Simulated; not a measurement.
Geometry relaxation, with input and output: Si8CO16 (charge +1) (part 1 of 3)

The run: geometry relaxation of Si8CO16 (defect cell, 25 atoms in the cell, total charge +1). Method and program: DFT PBE, scalar-relativistic, plane waves, PAW, spin-polarised.

The structure derives from a Materials Project entry. It belongs to a series of runs on one base structure; here: C interstitial, charge +1, atoms relaxed at the host's cell.

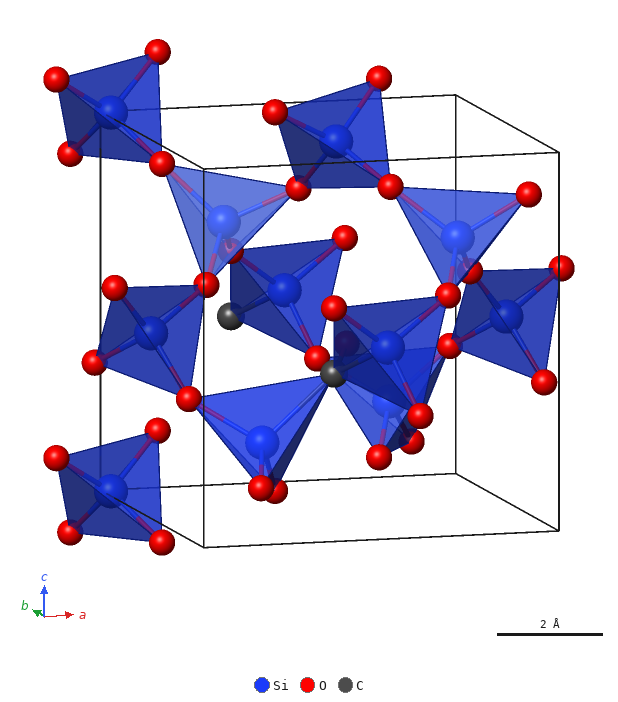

*The input geometry (polyhedral view of the cell of the calculation, seen slightly off an axis; polyhedra are completed across the faces of the cell). An atom can appear more than once, as a periodic image.*

### Input file
```yaml
crystal:
  lattice:
    - [-5.0262972746, -5.0262972746, 0.0]
    - [5.0262972746, -5.0262972746, 0.0]
    - [0.0, 0.0, 7.3717414546]
  atoms:
    - { symbol: Si, position: [0.0230947193, -0.0226743462, -0.0002711682] }
    - { symbol: Si, position: [-0.0009110892, 0.5063773559, 0.4893902905] }
    - { symbol: Si, position: [0.5133714556, 0.4836780351, -0.0230733449] }
    - { symbol: Si, position: [0.5191668768, 0.0025675137, 0.5049357635] }
    - { symbol: Si, position: [0.2418125397, 0.2649118185, 0.2265379334] }
    - { symbol: Si, position: [0.2716542311, 0.7401687446, 0.7362203009] }
    - { symbol: Si, position: [0.7396196369, 0.7476610234, 0.240512486] }
    - { symbol: Si, position: [0.7815880172, 0.229148855, 0.7496560531] }
    - { symbol: O, position: [0.3201055135, 0.4108960643, 0.0735428947] }
    - { symbol: O, position: [0.3452190245, 0.9260712686, 0.6280849616] }
    - { symbol: O, position: [0.8458747344, 0.896966632, 0.1071404991], spin: 0.111 }
    - { symbol: O, position: [0.8661193524, 0.4010568161, 0.6309133689], spin: 0.111 }
    - { symbol: O, position: [0.0631391833, 0.3605578631, 0.3350102908], spin: 0.111 }
    - { symbol: O, position: [0.1167156774, 0.8050476812, 0.8862066839] }
    - { symbol: O, position: [0.5671857009, 0.8522718257, 0.3451650076] }
    - { symbol: O, position: [0.6149213802, 0.3057561042, 0.8795087359], spin: 0.111 }
    - { symbol: O, position: [0.5123578265, 0.378854621, 0.4588682785], spin: 0.111 }
    - { symbol: O, position: [0.4544202827, 0.64474984, 0.8315878977] }
    - { symbol: O, position: [0.8901283713, 0.6777987493, 0.3906921767] }
    - { symbol: O, position: [0.9579747013, 0.1476341873, 0.8680210965], spin: 0.111 }
    - { symbol: O, position: [0.1795425533, 0.0633244837, 0.1395726959] }
    - { symbol: O, position: [0.1792863085, 0.5913487501, 0.5960652537] }
    - { symbol: O, position: [0.661164511, 0.5762758101, 0.1220353245], spin: 0.111 }
    - { symbol: O, position: [0.7046188945, 0.0577532517, 0.6260659074], spin: 0.111 }
    - { symbol: C, position: [0.4343599327, 0.2308943887, 0.4052630698], spin: 0.111 }
  host:
    lattice:
      - [-2.5131486373, 2.5131486373, 3.6858707273]
      - [2.5131486373, -2.5131486373, 3.6858707273]
      - [2.5131486373, 2.5131486373, -3.6858707273]
    atoms:
      - { symbol: Si, position: [0.0, 0.0, 0.0] }
      - { symbol: Si, position: [0.75, 0.25, 0.5] }
      - { symbol: O, position: [0.375, 0.2174786056, 0.3424786056] }
      - { symbol: O, position: [0.9674786056, 0.625, 0.8424786056] }
      - { symbol: O, position: [0.7825213944, 0.125, 0.1575213944] }
      - { symbol: O, position: [0.875, 0.0325213944, 0.6575213944] }
total_charge: 1
basis:
  ecutwfc: 420
  xc_grid: 2
kpoints:
  mp_grid: { grid: [2, 2, 2], shift: [0.5, 0.5, 0.5] }
hamiltonian:
  xc: pbe
scf:
  occupations: { method: gaussian, width: 0.01 }
output:
  forces: true
  stress: false
  eigenvalues: true
  populations: true
  charged_corrections:
    defect_position: [0.75, 0.25, 0.25]
    epsilon: [[3.8795, 0.0, 0.0], [0.0, 3.8795, 0.0], [0.0, 0.0, 4.0911]]
  write_density: true
  write_potential: true
  elf: true
  volumetric_format: npy
magnetization:
  spin_polarized: true
relax:
  adjacent_minimum: "off"
  f_tol: 0.025
  max_steps: 45
```

Run on 4 threads of Intel Xeon (Granite Rapids), 12 GiB of memory available, shared host.

Launched with:
```bash
dft run input.yaml --threads 4 --pin off --max-ram 10240MiB --backend cpu --events-out ev --progress --plain --runs-dir out
```

### Log
```
Engine: dft, x86_64-unknown-linux-gnu
Pseudopotentials: kind: paw
Pseudopotential: Si, paw, valence charge 4, recommended cutoff 420 eV (normal), Si.paw
Pseudopotential: O, paw, valence charge 6, recommended cutoff 420 eV (normal), O.paw
Pseudopotential: C, paw, valence charge 4, recommended cutoff 420 eV (normal), C.paw
Functional definition: PBE
  parameter kappa = 0.804
  parameter beta = 0.06672455060314922
  exchange = pbe_x(kappa = kappa, mu = beta*pi^2/3)
  correlation = pbe_c(beta = beta)
Crystal: 25 atoms, lattice volume = 372.474 Å³
Basis set: ecut = 420 eV, 7285 PW (Γ), exchange–correlation on 96×96×100 points (8 copies of the dense FFT grid, shifted against one another)
Bands: 91, of which v1, the nominal top of the filled ones, is band 66 counted from 1 (65 counted from 0)
Symmetry: 1 space group operations
Space group: P1 (ITA 1), of the structure as read, at distance tolerance 7.2e-5 Å
Magnetic group: BNS 1.1 (UNI 1), of the structure as read, at distance tolerance 7.2e-5 Å
k-points: 4 of 8 (time reversal used)
Non-local potential: Si, projectors of the file, l = 0: 2, l = 1: 2, l = 2: 2
Non-local potential: O, projectors of the file, l = 0: 2, l = 1: 2, l = 2: 1
Non-local potential: C, projectors of the file, l = 0: 2, l = 1: 2, l = 2: 1
PAW form: soft (Blöchl's): semilocal exchange-correlation on the pseudo side does not see the compensation charge
PAW one-centre angular grid: Si, 110 points (default); XC on 64 Gauss nodes
PAW one-centre angular grid: O, 110 points (default); XC on 64 Gauss nodes
PAW one-centre angular grid: C, 110 points (default); XC on 64 Gauss nodes
Initial density: superposition of atomic densities (chi_scale 0.1, normalization cell, long waves kept (reshape's long-wave potential 0.13 eV rms))
Starting moments: Σ|m| = 0.999 μB on 9 of 25 sites
Initial wavefunctions: pseudopotential atomic-orbital guess
Functional: x = pbe(κ = 0.804, μ = 0.2195149727645171), c = pbe(β = 0.06672455060314922)
SCF iter   1: F=—  HF=-14459.871658 eV  |F-HF|=—  |Δ(HF+E_count)|=         —  Δρ=7.11e-2 (↑6.46e-2 ↓7.11e-2)  dr2=6.25e1  dr2_m=6.11e-1  M=1.000 μB ∫|m|=1.095 μB  β_m=0.30  ethr=3.10e-3  ⟨swp⟩=6.0  Hψ=3220  notcnv=0  defer=56
preconditioner: auto → Resta (q_TF=auto, 2.292 Å⁻¹)  ε∞=2.6  [insulator: Δε(μ)=0.128 eV  Ē_g=17.518 eV  σ=0.010 eV  W_gap=1.00  n_scr=80 (ndim 8)  ℏωp=22.0 eV  f_vac=0.137  D(μ)=0.00/eV (n_scr^D=0)  ε∞_Penn≈2.6]
spin=Collinear: Resta preconditioning applied to the charge; magnetization (m = ρ↑ − ρ↓) channel mixes plain (no charge-response kernel on spin).
SCF iter   2: F=—  HF=-14444.555217 eV  |F-HF|=—  |Δ(HF+E_count)|=    1.53e1  Δρ=2.91e-2 (↑2.91e-2 ↓2.91e-2)  dr2=1.17e1  dr2_m=1.75e-1  M=1.000 μB ∫|m|=1.074 μB  β_m=0.30  ethr=3.10e-3  ⟨swp⟩=3.0  Hψ=1458  notcnv=0  defer=156
SCF iter   3: F=—  HF=-14441.909327 eV  |F-HF|=—  |Δ(HF+E_count)|=    2.65e0  Δρ=1.64e-2 (↑1.64e-2 ↓1.54e-2)  dr2=1.85e0  dr2_m=5.95e-2  M=1.000 μB ∫|m|=1.063 μB  β_m=0.30  ethr=3.10e-3  ⟨swp⟩=2.9  Hψ=1348  notcnv=0  defer=165
SCF iter   4: F=—  HF=-14441.748802 eV  |F-HF|=—  |Δ(HF+E_count)|=   1.61e-1  Δρ=9.35e-3 (↑9.35e-3 ↓8.55e-3)  dr2=5.77e-1  dr2_m=3.17e-2  M=1.000 μB ∫|m|=1.065 μB  β_m=0.30  ethr=1.41e-3  ⟨swp⟩=2.0  Hψ=879  notcnv=0  defer=165
SCF iter   5: F=—  HF=-14441.739705 eV  |F-HF|=—  |Δ(HF+E_count)|=   9.10e-3  Δρ=3.07e-3 (↑2.44e-3 ↓3.07e-3)  dr2=3.58e-2  dr2_m=1.81e-2  M=1.000 μB ∫|m|=1.066 μB  β_m=0.30  ethr=4.40e-4  ⟨swp⟩=2.8  Hψ=1137  notcnv=0  defer=165
SCF iter   6: F=—  HF=-14441.760214 eV  |F-HF|=—  |Δ(HF+E_count)|=   2.05e-2  Δρ=1.89e-3 (↑1.89e-3 ↓1.56e-3)  dr2=8.75e-3  dr2_m=7.89e-3  M=1.000 μB ∫|m|=1.065 μB  β_m=0.30  ethr=2.73e-5  ⟨swp⟩=3.5  Hψ=1170  notcnv=0  defer=165
SCF iter   7: F=—  HF=-14441.766076 eV  |F-HF|=—  |Δ(HF+E_count)|=   5.86e-3  Δρ=1.56e-3 (↑1.27e-3 ↓1.56e-3)  dr2=3.51e-3  dr2_m=5.87e-3  M=1.000 μB ∫|m|=1.067 μB  β_m=0.30  ethr=6.68e-6  ⟨swp⟩=2.6  Hψ=1146  notcnv=0  defer=164
Mixer restart at iter 7: flushing history
spin-set hold released at iteration 7 (site moments contracting): the magnetisation degrees of freedom join the quasi-Newton model from the next iteration; the mixer history was flushed
SCF iter   8: F=—  HF=-14441.769205 eV  |F-HF|=—  |Δ(HF+E_count)|=   3.13e-3  Δρ=1.10e-3 (↑1.01e-3 ↓1.10e-3)  dr2=1.82e-3  dr2_m=3.33e-3  M=1.000 μB ∫|m|=1.068 μB  β_m=0.65  ethr=2.68e-6  ⟨swp⟩=2.1  Hψ=1084  notcnv=0  defer=164
SCF iter   9: F=—  HF=-14441.774579 eV  |F-HF|=—  |Δ(HF+E_count)|=   5.37e-3  Δρ=8.77e-4 (↑2.71e-4 ↓8.77e-4)  dr2=4.71e-3  dr2_m=4.31e-4  M=1.000 μB ∫|m|=1.072 μB  β_m=0.51  ethr=1.39e-6  ⟨swp⟩=3.0  Hψ=1148  notcnv=0  defer=164
SCF iter  10: F=—  HF=-14441.774019 eV  |F-HF|=—  |Δ(HF+E_count)|=   5.60e-4  Δρ=1.35e-4 (↑1.35e-4 ↓7.00e-5)  dr2=4.93e-5  dr2_m=2.47e-5  M=1.000 μB ∫|m|=1.073 μB  β_m=0.62  ethr=1.39e-6  ⟨swp⟩=2.0  Hψ=1128  notcnv=0  defer=164
SCF iter  11: F=—  HF=-14441.774046 eV  |F-HF|=—  |Δ(HF+E_count)|=   2.71e-5  Δρ=5.42e-5 (↑4.89e-5 ↓5.42e-5)  dr2=9.16e-6  dr2_m=6.54e-6  M=1.000 μB ∫|m|=1.073 μB  β_m=0.71  ethr=1.19e-8  ⟨swp⟩=23.4  Hψ=8066  notcnv=0
SCF iter  12: F=—  HF=-14441.774054 eV  |F-HF|=—  |Δ(HF+E_count)|=   8.55e-6  Δρ=2.16e-5 (↑2.16e-5 ↓1.53e-5)  dr2=1.62e-6  dr2_m=8.49e-7  M=1.000 μB ∫|m|=1.073 μB  β_m=0.73  ethr=6.99e-9  ⟨swp⟩=12.5  Hψ=5914  notcnv=0
SCF iter  13: F=-14441.774055 eV  HF=-14441.774055 eV  |F-HF|=7.03e-9  |Δ(HF+E_count)|=   9.29e-7  Δρ=8.54e-6 (↑5.84e-6 ↓8.54e-6)  dr2=1.78e-7  dr2_m=1.47e-7  M=1.000 μB ∫|m|=1.074 μB  ethr=1.24e-9  ⟨swp⟩=11.1  Hψ=5274  notcnv=0
SCF 1 converged in 13 iterations: F = -14441.774055 eV  dr2 = 1.78e-7
  greatest PAW one-centre occupation: 0.888 electrons in one spin orbital (limit 2), on the O atom at site 16 (counted from 0), in its partial waves of l = 0
relax step   1: F+E_penalty+E_count = -14441.77405529 eV  Δ(F+E_penalty+E_count) = +0.000e0 eV  max|allowed force component| = 4.357e0 eV/Å  Δτ_max = 0.0000 Å  (13 SCF iters, dr2 threshold 1.56e-5 eV, accepted)
Initial density: handed on by an earlier stage of this run
Starting moments: Σ|m| = 0.999 μB on 9 of 25 sites; this step starts from the density that it was given
Initial wavefunctions: those handed on with the density
iter 1 solved again at ethr=5.34e-5 eV; its pass at ethr=3.10e-3 eV (dr2=6.99e-2 eV) is discarded
SCF iter   1: F=—  HF=-14442.156107 eV  |F-HF|=—  |Δ(HF+E_count)|=         —  Δρ=3.24e-3 (↑2.99e-3 ↓3.24e-3)  dr2=6.92e-2  dr2_m=1.06e-2  M=1.000 μB ∫|m|=1.072 μB  β_m=0.30  ethr=5.34e-5  ⟨swp⟩=2.0  Hψ=2352  notcnv=0  defer=164
preconditioner: auto → Resta (q_TF=auto, 2.292 Å⁻¹)  ε∞=2.9  [insulator: Δε(μ)=0.749 eV  Ē_g=16.115 eV  σ=0.010 eV  W_gap=1.00  n_scr=80 (ndim 8)  ℏωp=22.0 eV  f_vac=0.238  D(μ)=0.00/eV (n_scr^D=0)  ε∞_Penn≈2.9]
spin=Collinear: Resta preconditioning applied to the charge; magnetization (m = ρ↑ − ρ↓) channel mixes plain (no charge-response kernel on spin).
SCF iter   2: F=—  HF=-14442.148046 eV  |F-HF|=—  |Δ(HF+E_count)|=   8.06e-3  Δρ=1.93e-3 (↑1.93e-3 ↓1.74e-3)  dr2=1.33e-2  dr2_m=5.25e-3  M=1.000 μB ∫|m|=1.072 μB  β_m=0.38  ethr=5.29e-5  ⟨swp⟩=2.1  Hψ=1129  notcnv=0  defer=164
SCF iter   3: F=—  HF=-14442.149031 eV  |F-HF|=—  |Δ(HF+E_count)|=   9.85e-4  Δρ=1.09e-3 (↑1.09e-3 ↓1.01e-3)  dr2=3.92e-3  dr2_m=1.85e-3  M=1.000 μB ∫|m|=1.071 μB  β_m=0.53  ethr=1.01e-5  ⟨swp⟩=2.4  Hψ=1131  notcnv=0  defer=164
SCF iter   4: F=—  HF=-14442.150199 eV  |F-HF|=—  |Δ(HF+E_count)|=   1.17e-3  Δρ=1.60e-4 (↑1.41e-4 ↓1.60e-4)  dr2=1.56e-4  dr2_m=3.99e-5  M=1.000 μB ∫|m|=1.070 μB  β_m=0.59  ethr=3.00e-6  ⟨swp⟩=2.4  Hψ=1132  notcnv=0  defer=164
iter 5 did not close the SCF: its close was put off for a magnetic moment that had not settled (scf_convergence_deferred on its scf_iter line)
SCF iter   5: F=-14442.150236 eV  HF=-14442.150241 eV  |F-HF|=4.93e-6  |Δ(HF+E_count)|=   4.18e-5  Δρ=5.64e-5 (↑5.64e-5 ↓5.58e-5)  dr2=3.32e-5  dr2_m=2.73e-6  M=1.000 μB ∫|m|=1.069 μB  β_m=0.62  ethr=7.63e-8  ⟨swp⟩=20.4  Hψ=7566  notcnv=0
SCF iter   6: F=-14442.150248 eV  HF=-14442.150246 eV  |F-HF|=1.64e-6  |Δ(HF+E_count)|=   5.03e-6  Δρ=1.58e-5 (↑1.55e-5 ↓1.58e-5)  dr2=3.36e-6  dr2_m=2.14e-7  M=1.000 μB ∫|m|=1.069 μB  ethr=2.54e-8  ⟨swp⟩=11.1  Hψ=5968  notcnv=0
SCF 2 converged in 6 iterations: F = -14442.150248 eV  dr2 = 3.36e-6
  greatest PAW one-centre occupation: 0.890 electrons in one spin orbital (limit 2), on the O atom at site 16 (counted from 0), in its partial waves of l = 0
relax step   2: F+E_penalty+E_count = -14442.15024758 eV  Δ(F+E_penalty+E_count) = -3.762e-1 eV  max|allowed force component| = 2.148e0 eV/Å  Δτ_max = 0.0535 Å  (6 SCF iters, dr2 threshold 1.00e-4 eV, accepted)
SCF iter   1: F=—  HF=-14442.453863 eV  |F-HF|=—  |Δ(HF+E_count)|=         —  Δρ=4.87e-3 (↑3.66e-3 ↓4.87e-3)  dr2=1.87e-1  dr2_m=1.18e-2  M=1.000 μB ∫|m|=1.069 μB  β_m=0.30  ethr=1.40e-3  ⟨swp⟩=4.0  Hψ=1648  notcnv=0  defer=163
preconditioner: auto → Resta (q_TF=auto, 2.292 Å⁻¹)  ε∞=2.9  [insulator: Δε(μ)=0.842 eV  Ē_g=16.164 eV  σ=0.010 eV  W_gap=1.00  n_scr=80 (ndim 8)  ℏωp=22.0 eV  f_vac=0.236  D(μ)=0.00/eV (n_scr^D=0)  ε∞_Penn≈2.9]
spin=Collinear: Resta preconditioning applied to the charge; magnetization (m = ρ↑ − ρ↓) channel mixes plain (no charge-response kernel on spin).
SCF iter   2: F=—  HF=-14442.420284 eV  |F-HF|=—  |Δ(HF+E_count)|=   3.36e-2  Δρ=2.43e-3 (↑2.39e-3 ↓2.43e-3)  dr2=4.32e-2  dr2_m=4.23e-3  M=1.000 μB ∫|m|=1.069 μB  β_m=0.40  ethr=1.43e-4  ⟨swp⟩=2.0  Hψ=1405  notcnv=0  defer=163
SCF iter   3: F=—  HF=-14442.414251 eV  |F-HF|=—  |Δ(HF+E_count)|=   6.03e-3  Δρ=1.23e-3 (↑1.16e-3 ↓1.23e-3)  dr2=9.98e-3  dr2_m=1.34e-3  M=1.000 μB ∫|m|=1.067 μB  β_m=0.50  ethr=3.30e-5  ⟨swp⟩=3.0  Hψ=1150  notcnv=0  defer=163
SCF iter   4: F=—  HF=-14442.414225 eV  |F-HF|=—  |Δ(HF+E_count)|=   2.58e-5  Δρ=2.57e-4 (↑2.57e-4 ↓2.40e-4)  dr2=6.56e-4  dr2_m=6.13e-5  M=1.000 μB ∫|m|=1.065 μB  β_m=0.67  ethr=7.62e-6  ⟨swp⟩=3.0  Hψ=1197  notcnv=0  defer=163
SCF iter   5: F=—  HF=-14442.414356 eV  |F-HF|=—  |Δ(HF+E_count)|=   1.31e-4  Δρ=1.12e-4 (↑1.10e-4 ↓1.12e-4)  dr2=1.53e-4  dr2_m=2.52e-6  M=1.000 μB ∫|m|=1.064 μB  β_m=0.62  ethr=5.01e-7  ⟨swp⟩=2.0  Hψ=1230  notcnv=0  defer=163
SCF iter   6: F=-14442.414348 eV  HF=-14442.414344 eV  |F-HF|=3.93e-6  |Δ(HF+E_count)|=   1.20e-5  Δρ=3.19e-5 (↑2.91e-5 ↓3.19e-5)  dr2=1.05e-5  dr2_m=5.34e-7  M=1.000 μB ∫|m|=1.064 μB  ethr=7.63e-8  ⟨swp⟩=19.9  Hψ=7638  notcnv=0
SCF 3 converged in 6 iterations: F = -14442.414348 eV  dr2 = 1.05e-5
  greatest PAW one-centre occupation: 0.892 electrons in one spin orbital (limit 2), on the O atom at site 16 (counted from 0), in its partial waves of l = 0
relax step   3: F+E_penalty+E_count = -14442.41434775 eV  Δ(F+E_penalty+E_count) = -2.641e-1 eV  max|allowed force component| = 6.564e-1 eV/Å  Δτ_max = 0.0789 Å  (6 SCF iters, dr2 threshold 1.00e-4 eV, accepted)
iter 1 solved again at ethr=1.30e-4 eV; its pass at ethr=3.10e-3 eV (dr2=1.71e-1 eV) is discarded
SCF iter   1: F=—  HF=-14442.490640 eV  |F-HF|=—  |Δ(HF+E_count)|=         —  Δρ=4.96e-3 (↑4.96e-3 ↓4.54e-3)  dr2=1.77e-1  dr2_m=1.37e-2  M=1.000 μB ∫|m|=1.065 μB  β_m=0.30  ethr=1.30e-4  ⟨swp⟩=2.0  Hψ=2530  notcnv=0  defer=159
preconditioner: auto → Resta (q_TF=auto, 2.292 Å⁻¹)  ε∞=2.9  [insulator: Δε(μ)=0.902 eV  Ē_g=16.137 eV  σ=0.010 eV  W_gap=1.00  n_scr=80 (ndim 8)  ℏωp=22.0 eV  f_vac=0.237  D(μ)=0.00/eV (n_scr^D=0)  ε∞_Penn≈2.9]
spin=Collinear: Resta preconditioning applied to the charge; magnetization (m = ρ↑ − ρ↓) channel mixes plain (no charge-response kernel on spin).
SCF iter   2: F=—  HF=-14442.461965 eV  |F-HF|=—  |Δ(HF+E_count)|=   2.87e-2  Δρ=3.41e-3 (↑3.41e-3 ↓3.11e-3)  dr2=8.15e-2  dr2_m=7.21e-3  M=1.000 μB ∫|m|=1.065 μB  β_m=0.60  ethr=1.30e-4  ⟨swp⟩=2.4  Hψ=615  notcnv=0  defer=159
SCF iter   3: F=—  HF=-14442.447457 eV  |F-HF|=—  |Δ(HF+E_count)|=   1.45e-2  Δρ=1.59e-3 (↑1.18e-3 ↓1.59e-3)  dr2=2.34e-2  dr2_m=5.96e-4  M=1.000 μB ∫|m|=1.064 μB  β_m=0.49  ethr=6.22e-5  ⟨swp⟩=3.0  Hψ=1173  notcnv=0  defer=159
SCF iter   4: F=—  HF=-14442.443258 eV  |F-HF|=—  |Δ(HF+E_count)|=   4.20e-3  Δρ=3.50e-4 (↑3.48e-4 ↓3.50e-4)  dr2=6.74e-4  dr2_m=6.14e-5  M=1.000 μB ∫|m|=1.063 μB  β_m=0.64  ethr=1.79e-5  ⟨swp⟩=2.8  Hψ=1302  notcnv=0  defer=159
SCF iter   5: F=—  HF=-14442.443358 eV  |F-HF|=—  |Δ(HF+E_count)|=   9.99e-5  Δρ=9.69e-5 (↑9.42e-5 ↓9.69e-5)  dr2=9.27e-5  dr2_m=4.61e-6  M=1.000 μB ∫|m|=1.063 μB  β_m=0.66  ethr=5.15e-7  ⟨swp⟩=2.0  Hψ=1344  notcnv=0  defer=159
SCF iter   6: F=-14442.443372 eV  HF=-14442.443378 eV  |F-HF|=5.13e-6  |Δ(HF+E_count)|=   1.98e-5  Δρ=4.30e-5 (↑4.30e-5 ↓3.86e-5)  dr2=1.57e-5  dr2_m=1.40e-7  M=1.000 μB ∫|m|=1.063 μB  ethr=3.07e-8  ⟨swp⟩=20.9  Hψ=8369  notcnv=0
SCF 4 converged in 6 iterations: F = -14442.443372 eV  dr2 = 1.57e-5
  greatest PAW one-centre occupation: 0.891 electrons in one spin orbital (limit 2), on the O atom at site 16 (counted from 0), in its partial waves of l = 0
relax step   4: F+E_penalty+E_count = -14442.44337247 eV  Δ(F+E_penalty+E_count) = -2.902e-2 eV  max|allowed force component| = 2.607e-1 eV/Å  Δτ_max = 0.0775 Å  (6 SCF iters, dr2 threshold 4.02e-5 eV, accepted)
```

Cost: the PBE relaxation behind this (25 atoms in its input) took 37 s on 4 threads of Intel Xeon 6975P-C (Granite Rapids). The machine was shared with other jobs. The program was a development build.
